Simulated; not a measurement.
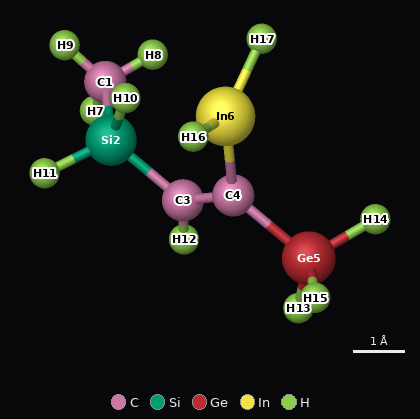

**Figure 1.** The input geometry (ball-and-stick view, seen at a tilt; atoms are numbered from 1 in the order of the input). Sticks mark near contacts.

**Molecular dynamics of C$_{3}$H$_{11}$GeInSi (part 1 of 2)**

C$_{3}$H$_{11}$GeInSi, SMILES C[SiH2]C=[C]([GeH3])[InH2], computed with RKS r2SCAN-rvv10/def2-SVP.

The geometry comes from this level: PBE0-D4/def2-TZVP. Figures and captions count atoms from 1; the log counts them from 0 in places.

## The program's output
```
Functional definition: r2SCAN+rVV10
  name "r2SCAN+rVV10"
  cite "Furness, Kaplan, Ning, Perdew & Sun, J. Phys. Chem. Lett. 11, 8208 (2020) doi:10.1021/acs.jpclett.0c02405"
  cite "Furness, Kaplan, Ning, Perdew & Sun, J. Phys. Chem. Lett. 11, 9248 (2020) doi:10.1021/acs.jpclett.0c03077"
  cite "Vydrov & Van Voorhis, J. Chem. Phys. 133, 244103 (2010) doi:10.1063/1.3521275"
  cite "Sabatini, Gorni & de Gironcoli, Phys. Rev. B 87, 041108(R) (2013) doi:10.1103/PhysRevB.87.041108"
  cite "Ning et al., Phys. Rev. B 106, 075422 (2022) doi:10.1103/PhysRevB.106.075422"
  parent "r2scan"
  parameter k0 = 0.174
  parameter k1 = 0.065
  parameter a1 = 4.9479
  exchange = r2scan_x(k0 = k0, k1 = k1, a1 = a1)
  correlation = r2scan_c + rvv10(11.95, 0.0093)
1975 factors; their error is unknown
mean field evaluation 1: about -72829.7059 eV, gradient 6.8e1 eV
mean field evaluation 2: about -72804.8414 eV, gradient 1.1e2 eV
mean field evaluation 4: about -72841.3284 eV, gradient 1.0e1 eV
mean field evaluation 8: about -72841.6177 eV, gradient 2.2e-1 eV
mean field evaluation 16: about -72841.5283 eV, gradient 1.4e-3 eV
mean field -72841.52832555 eV, -2676.8767922027 hartree, gradient 3.2e-5 eV, S^2 0.000000; 0 other end points of the search recorded, 0 dependent functions left out
the calculation of the forces begins
reference -72841.52834396 eV, -2676.8767928793 hartree; 48, 48 occupied and 125, 125 virtual orbitals, 1975 factors
md step     0: t =     0.00 fs  T =   500.0 K  F+E_penalty+E_count = -72841.52832555 eV  E_kin = 0.969450 eV  conserved = -72840.55887556 eV  (31 SCF iters)
these checks for a lower state are left out or cut short: starts, cluster_reference, orbital_swaps, neighbouring_geometries, increment
1975 factors; their error is unknown
mean field -72841.46591816 eV, -2676.8744987733 hartree, gradient 1.2e-5 eV, S^2 0.000000; 0 other end points of the search recorded, 0 dependent functions left out
the calculation of the forces begins
reference -72841.46593655 eV, -2676.8744994491 hartree; 48, 48 occupied and 125, 125 virtual orbitals, 1975 factors
md step     1: t =     1.00 fs  T =   469.6 K  F+E_penalty+E_count = -72841.46591816 eV  E_kin = 0.910564 eV  conserved = -72840.55535381 eV  (31 SCF iters)
[... from here on the SCF iterations and repeated set-up lines of each step are left out, up to the last step ...]
md step     2: t =     2.00 fs  T =   408.1 K  F+E_penalty+E_count = -72841.34169545 eV  E_kin = 0.791271 eV  conserved = -72840.55042494 eV  (31 SCF iters)
md step     3: t =     3.00 fs  T =   351.2 K  F+E_penalty+E_count = -72841.22942836 eV  E_kin = 0.680883 eV  conserved = -72840.54854514 eV  (31 SCF iters)
md step     4: t =     4.00 fs  T =   314.9 K  F+E_penalty+E_count = -72841.15994126 eV  E_kin = 0.610474 eV  conserved = -72840.54946721 eV  (31 SCF iters)
md step     5: t =     5.00 fs  T =   294.5 K  F+E_penalty+E_count = -72841.12151408 eV  E_kin = 0.570911 eV  conserved = -72840.55060261 eV  (32 SCF iters)
md step     6: t =     6.00 fs  T =   281.5 K  F+E_penalty+E_count = -72841.09669278 eV  E_kin = 0.545858 eV  conserved = -72840.55083473 eV  (32 SCF iters)
md step     7: t =     7.00 fs  T =   273.2 K  F+E_penalty+E_count = -72841.08033479 eV  E_kin = 0.529717 eV  conserved = -72840.55061827 eV  (31 SCF iters)
md step     8: t =     8.00 fs  T =   269.5 K  F+E_penalty+E_count = -72841.07342133 eV  E_kin = 0.522554 eV  conserved = -72840.55086734 eV  (31 SCF iters)
md step     9: t =     9.00 fs  T =   267.4 K  F+E_penalty+E_count = -72841.07015465 eV  E_kin = 0.518408 eV  conserved = -72840.55174672 eV  (31 SCF iters)
md step    10: t =    10.00 fs  T =   260.4 K  F+E_penalty+E_count = -72841.05693316 eV  E_kin = 0.504851 eV  conserved = -72840.55208172 eV  (31 SCF iters)
md step    11: t =    11.00 fs  T =   247.5 K  F+E_penalty+E_count = -72841.03035490 eV  E_kin = 0.479791 eV  conserved = -72840.55056374 eV  (33 SCF iters)
md step    12: t =    12.00 fs  T =   240.2 K  F+E_penalty+E_count = -72841.01416126 eV  E_kin = 0.465736 eV  conserved = -72840.54842572 eV  (32 SCF iters)
md step    13: t =    13.00 fs  T =   252.6 K  F+E_penalty+E_count = -72841.03882108 eV  E_kin = 0.489800 eV  conserved = -72840.54902157 eV  (32 SCF iters)
md step    14: t =    14.00 fs  T =   279.6 K  F+E_penalty+E_count = -72841.09469207 eV  E_kin = 0.542119 eV  conserved = -72840.55257311 eV  (32 SCF iters)
md step    15: t =    15.00 fs  T =   296.5 K  F+E_penalty+E_count = -72841.13013023 eV  E_kin = 0.574927 eV  conserved = -72840.55520278 eV  (31 SCF iters)
md step    16: t =    16.00 fs  T =   284.7 K  F+E_penalty+E_count = -72841.10649187 eV  E_kin = 0.552064 eV  conserved = -72840.55442796 eV  (31 SCF iters)
md step    17: t =    17.00 fs  T =   250.2 K  F+E_penalty+E_count = -72841.03626368 eV  E_kin = 0.485132 eV  conserved = -72840.55113130 eV  (32 SCF iters)
md step    18: t =    18.00 fs  T =   218.5 K  F+E_penalty+E_count = -72840.97126008 eV  E_kin = 0.423563 eV  conserved = -72840.54769729 eV  (32 SCF iters)
md step    19: t =    19.00 fs  T =   215.5 K  F+E_penalty+E_count = -72840.96449373 eV  E_kin = 0.417741 eV  conserved = -72840.54675249 eV  (31 SCF iters)
md step    20: t =    20.00 fs  T =   247.7 K  F+E_penalty+E_count = -72841.02962963 eV  E_kin = 0.480212 eV  conserved = -72840.54941730 eV  (31 SCF iters)
md step    21: t =    21.00 fs  T =   295.7 K  F+E_penalty+E_count = -72841.12668953 eV  E_kin = 0.573412 eV  conserved = -72840.55327771 eV  (31 SCF iters)
md step    22: t =    22.00 fs  T =   332.2 K  F+E_penalty+E_count = -72841.19864597 eV  E_kin = 0.644135 eV  conserved = -72840.55451067 eV  (31 SCF iters)
md step    23: t =    23.00 fs  T =   346.5 K  F+E_penalty+E_count = -72841.22488904 eV  E_kin = 0.671748 eV  conserved = -72840.55314076 eV  (32 SCF iters)
md step    24: t =    24.00 fs  T =   344.6 K  F+E_penalty+E_count = -72841.22082099 eV  E_kin = 0.668220 eV  conserved = -72840.55260135 eV  (31 SCF iters)
md step    25: t =    25.00 fs  T =   330.0 K  F+E_penalty+E_count = -72841.19306182 eV  E_kin = 0.639904 eV  conserved = -72840.55315737 eV  (31 SCF iters)
md step    26: t =    26.00 fs  T =   300.9 K  F+E_penalty+E_count = -72841.13552508 eV  E_kin = 0.583373 eV  conserved = -72840.55215188 eV  (31 SCF iters)
md step    27: t =    27.00 fs  T =   265.5 K  F+E_penalty+E_count = -72841.06427608 eV  E_kin = 0.514756 eV  conserved = -72840.54951966 eV  (31 SCF iters)
md step    28: t =    28.00 fs  T =   243.1 K  F+E_penalty+E_count = -72841.01895769 eV  E_kin = 0.471315 eV  conserved = -72840.54764238 eV  (32 SCF iters)
md step    29: t =    29.00 fs  T =   247.5 K  F+E_penalty+E_count = -72841.02817283 eV  E_kin = 0.479874 eV  conserved = -72840.54829905 eV  (32 SCF iters)
md step    30: t =    30.00 fs  T =   273.5 K  F+E_penalty+E_count = -72841.08169773 eV  E_kin = 0.530264 eV  conserved = -72840.55143397 eV  (32 SCF iters)
md step    31: t =    31.00 fs  T =   297.3 K  F+E_penalty+E_count = -72841.13159914 eV  E_kin = 0.576501 eV  conserved = -72840.55509850 eV  (31 SCF iters)
md step    32: t =    32.00 fs  T =   292.9 K  F+E_penalty+E_count = -72841.12392020 eV  E_kin = 0.567857 eV  conserved = -72840.55606317 eV  (32 SCF iters)
md step    33: t =    33.00 fs  T =   255.5 K  F+E_penalty+E_count = -72841.04791985 eV  E_kin = 0.495470 eV  conserved = -72840.55245003 eV  (31 SCF iters)
md step    34: t =    34.00 fs  T =   213.0 K  F+E_penalty+E_count = -72840.96033710 eV  E_kin = 0.412947 eV  conserved = -72840.54739057 eV  (33 SCF iters)
md step    35: t =    35.00 fs  T =   200.9 K  F+E_penalty+E_count = -72840.93628054 eV  E_kin = 0.389586 eV  conserved = -72840.54669416 eV  (32 SCF iters)
md step    36: t =    36.00 fs  T =   225.1 K  F+E_penalty+E_count = -72840.98699100 eV  E_kin = 0.436356 eV  conserved = -72840.55063526 eV  (32 SCF iters)
md step    37: t =    37.00 fs  T =   258.2 K  F+E_penalty+E_count = -72841.05494894 eV  E_kin = 0.500608 eV  conserved = -72840.55434081 eV  (31 SCF iters)
md step    38: t =    38.00 fs  T =   272.4 K  F+E_penalty+E_count = -72841.08297380 eV  E_kin = 0.528158 eV  conserved = -72840.55481537 eV  (31 SCF iters)
md step    39: t =    39.00 fs  T =   262.0 K  F+E_penalty+E_count = -72841.06087192 eV  E_kin = 0.508037 eV  conserved = -72840.55283517 eV  (31 SCF iters)
md step    40: t =    40.00 fs  T =   240.1 K  F+E_penalty+E_count = -72841.01622380 eV  E_kin = 0.465492 eV  conserved = -72840.55073153 eV  (31 SCF iters)
md step    41: t =    41.00 fs  T =   221.5 K  F+E_penalty+E_count = -72840.97968379 eV  E_kin = 0.429559 eV  conserved = -72840.55012485 eV  (32 SCF iters)
md step    42: t =    42.00 fs  T =   211.2 K  F+E_penalty+E_count = -72840.96031716 eV  E_kin = 0.409510 eV  conserved = -72840.55080686 eV  (31 SCF iters)
md step    43: t =    43.00 fs  T =   205.3 K  F+E_penalty+E_count = -72840.94909927 eV  E_kin = 0.398132 eV  conserved = -72840.55096737 eV  (32 SCF iters)
md step    44: t =    44.00 fs  T =   203.9 K  F+E_penalty+E_count = -72840.94500588 eV  E_kin = 0.395394 eV  conserved = -72840.54961178 eV  (32 SCF iters)
md step    45: t =    45.00 fs  T =   215.4 K  F+E_penalty+E_count = -72840.96670737 eV  E_kin = 0.417554 eV  conserved = -72840.54915333 eV  (31 SCF iters)
md step    46: t =    46.00 fs  T =   240.5 K  F+E_penalty+E_count = -72841.01811602 eV  E_kin = 0.466211 eV  conserved = -72840.55190535 eV  (31 SCF iters)
md step    47: t =    47.00 fs  T =   259.8 K  F+E_penalty+E_count = -72841.05884858 eV  E_kin = 0.503782 eV  conserved = -72840.55506630 eV  (32 SCF iters)
md step    48: t =    48.00 fs  T =   252.1 K  F+E_penalty+E_count = -72841.04355223 eV  E_kin = 0.488752 eV  conserved = -72840.55480045 eV  (31 SCF iters)
md step    49: t =    49.00 fs  T =   219.8 K  F+E_penalty+E_count = -72840.97736083 eV  E_kin = 0.426267 eV  conserved = -72840.55109398 eV  (32 SCF iters)
these checks for a lower state are left out or cut short: starts, cluster_reference, orbital_swaps, neighbouring_geometries, increment
1975 factors; their error is unknown
mean field -72840.91720892 eV, -2676.8543340809 hartree, gradient 1.2e-5 eV, S^2 0.000000; 0 other end points of the search recorded, 0 dependent functions left out
the calculation of the forces begins
reference -72840.91722693 eV, -2676.8543347426 hartree; 48, 48 occupied and 125, 125 virtual orbitals, 1975 factors
1975 factors; their error is unknown
mean field evaluation 416: about -72829.9869 eV, gradient 6.5e1 eV
mean field -72840.91720892 eV, -2676.8543340809 hartree, gradient 1.4e-5 eV, S^2 0.000000; 1 other end points of the search recorded, 0 dependent functions left out
the calculation of the forces begins
reference -72840.91722693 eV, -2676.8543347426 hartree; 48, 48 occupied and 125, 125 virtual orbitals, 1975 factors
md step    50: t =    50.00 fs  T =   190.9 K  F+E_penalty+E_count = -72840.91720892 eV  E_kin = 0.370165 eV  conserved = -72840.54704412 eV  (31 SCF iters)
```

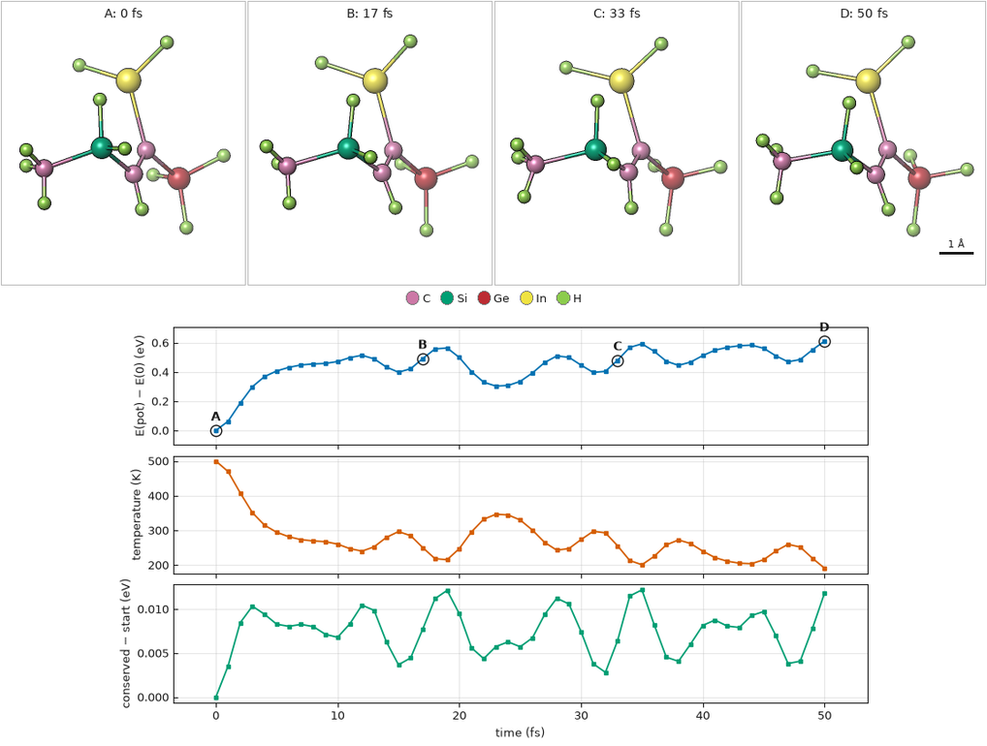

**Figure 2.** Frames of the molecular dynamics (ball-and-stick, seen at a tilt) above the curves, on which the letters mark them. The trajectory kept here has 51 frames over 50 fs. The temperature starts at 500 K, ranges from 191 to 500 K and averages 246 K over the second half. The potential energy ends 0.611 eV above its first value. The conserved quantity stays within 0.012 eV. After an unweighted best fit of the last frame on the first, the root-mean-square displacement is 0.42 Å, and H16 has moved furthest (0.80 Å).

```
Total energy: -72840.91722693 eV, -2676.8543347426 hartree
Atom 0 at     0.931984    -2.545002    -0.779359 Å, force     0.474319    -0.370879    -0.357409 eV/Å
Atom 1 at     1.631229    -0.918644    -0.220561 Å, force     0.669409     0.472654    -1.118005 eV/Å
Atom 2 at     0.539032     0.520290    -0.705855 Å, force    -1.854542     1.754800     0.846265 eV/Å
Atom 3 at    -0.433853     1.034183     0.167340 Å, force     0.657158    -0.439103    -1.645723 eV/Å
Atom 4 at    -1.747004     2.499813    -0.441105 Å, force     1.960148    -1.348947    -0.958764 eV/Å
Atom 5 at    -0.676023     0.195842     2.151615 Å, force    -0.563938    -0.491965    -0.289447 eV/Å
Atom 6 at     1.051048    -2.588476    -1.914200 Å, force    -0.552505    -0.216873     1.241907 eV/Å
Atom 7 at    -0.114452    -2.503092    -0.400947 Å, force     0.204019    -0.492596    -0.578325 eV/Å
Atom 8 at     1.499888    -3.395208    -0.293254 Å, force    -0.585569     0.620865    -0.511586 eV/Å
Atom 9 at     1.672738    -0.918728     1.237727 Å, force    -0.070948     0.109305     1.075631 eV/Å
Atom 10 at     3.043766    -0.771221    -0.759227 Å, force    -0.274811     0.050584     0.232650 eV/Å
Atom 11 at     0.588634     1.051951    -1.692364 Å, force     0.210194    -0.650513     0.244549 eV/Å
Atom 12 at    -1.824294     2.560525    -2.014807 Å, force    -0.157897    -0.180102     0.630067 eV/Å
Atom 13 at    -3.031285     2.452202     0.277044 Å, force    -1.218774    -0.391021     0.406985 eV/Å
Atom 14 at    -1.167878     3.784285     0.004551 Å, force     0.568952     1.112222     0.315302 eV/Å
Atom 15 at    -0.365704     1.185118     3.488485 Å, force     0.201569     0.168688     0.428316 eV/Å
Atom 16 at    -1.602810    -1.316590     2.246896 Å, force     0.333216     0.292881     0.037587 eV/Å
Dipole moment:     0.026735    -0.136483    -0.132379 e Å
```

## Trajectory as extended XYZ (Å, eV, eV/Å), 13 of the 51 frames kept, from step=0 to step=50
```
17
Properties=species:S:1:pos:R:3:forces:R:3 step=0 time_fs=0.0 energy=-72841.52833 temperature=500.0
C     1.1244   -2.5225   -0.9997    0.0359   0.1506   0.0840
Si    1.4330   -0.8996   -0.1338    0.1013  -0.0584   0.0320
C     0.3474    0.4991   -0.6900    0.3940  -0.3091  -0.1993
C    -0.5543    1.0286    0.1523   -0.5275   0.4048   0.2743
Ge   -1.7007    2.4753   -0.4618   -0.0549   0.0472   0.0198
In   -0.6465    0.2101    2.1683   -0.0225  -0.0362   0.1411
H     1.3750   -2.4370   -2.0604    0.0670   0.0129  -0.3040
H     0.0733   -2.8075   -0.9203   -0.3064  -0.0917   0.0145
H     1.7356   -3.3203   -0.5719    0.1750  -0.2399   0.1141
H     1.0744   -1.0653    1.3365   -0.0473   0.0056   0.1089
H     2.8853   -0.5706   -0.1604    0.1474   0.0255  -0.0048
H     0.4420    0.8770   -1.7143    0.0351   0.1272  -0.3543
H    -1.3701    2.8286   -1.9261   -0.0033  -0.0069   0.0202
H    -3.1814    2.0591   -0.3559    0.0148   0.0096  -0.0007
H    -1.5082    3.7209    0.4253   -0.0060  -0.0118  -0.0111
H     0.2145    1.0093    3.4304    0.0438   0.0323   0.0543
H    -1.7437   -1.0851    2.4817   -0.0463  -0.0614   0.0109
17
Properties=species:S:1:pos:R:3:forces:R:3 step=4 time_fs=4.0 energy=-72841.15994 temperature=314.9
C     1.1159   -2.5257   -0.9780   -0.3015  -1.3431  -0.0022
Si    1.4638   -0.9137   -0.1371    0.5802   0.7664  -1.2536
C     0.3493    0.5143   -0.7035   -0.4327   0.0292   1.4932
C    -0.5847    1.0378    0.1876    1.4486  -0.3064  -1.9380
Ge   -1.7021    2.4787   -0.4620    0.4902  -0.3516  -0.8406
In   -0.6507    0.2103    2.1646    0.5367   0.3070   0.7886
H     1.3583   -2.5173   -2.0401   -0.1148   0.4228  -0.5537
H     0.0574   -2.8172   -0.8755   -0.1789   0.3419  -0.1590
H     1.6221   -3.4596   -0.6661    0.3672   0.4358   0.5354
H     1.1695   -0.9839    1.2743   -0.3626  -0.2092   1.4507
H     2.9379   -0.5690   -0.2157   -0.2919  -0.0657  -0.0404
H     0.5295    0.9510   -1.6986   -0.2974   0.0637  -0.1313
H    -1.4346    2.8488   -1.9674   -0.1177  -0.2660   0.5217
H    -3.1005    2.0510   -0.1852   -1.0582  -0.3184  -0.1429
H    -1.5799    3.6999    0.3610    0.3308   1.0534   0.6603
H     0.2499    0.9893    3.4972   -0.2932  -0.1905  -0.4744
H    -1.6449   -1.1228    2.4914   -0.3048  -0.3695   0.0863
```

The run behind this (17 atoms in its input) needed 2.8 min on one NVIDIA H100 GPU, with 2 threads of AMD EPYC 7R13. Command: `dft run in.yaml --threads 2 --pin off --events-out ev --progress --plain --max-ram 32768MiB --backend cuda --devices 0, --max-vram 18GiB`. The host and GPU were shared with other jobs. The program was a development build.
